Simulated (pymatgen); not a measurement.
# Powder pattern of MgO₂

MgO₂ (space group Pa3̄, No. 205), a = 4.829 Å (computed by DFT). This is a computed pattern, not a measured one: kinematic X-ray intensities for X-rays of 0.4592 Å from 2° to 20°, with the atoms at rest and neutral spherical atoms. Lines under 1 % of the strongest are left out.

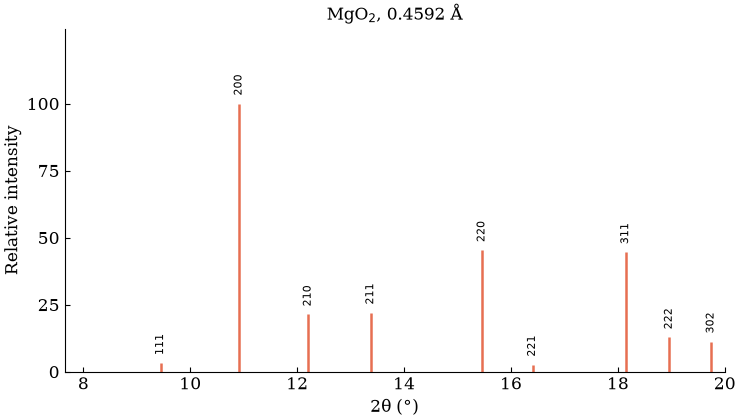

(200) dominates at 2θ = 10.91° (d = 2.414 Å). The next strongest, (220) at 15.46°, reaches 45 % of it. The first line, (111) at 9.45°, comes from the widest-spaced planes that reflect noticeably, 2.788 Å apart. In a cubic cell a = d√(h² + k² + l²); (220) at 15.46° has d = 1.7072 Å and so gives a = 1.7072 × √8 = 4.829 Å.

The run (pymatgen, X-ray powder pattern, MgO2) took 2.6 s on 1 thread of Arm Neoverse N1, shared host.
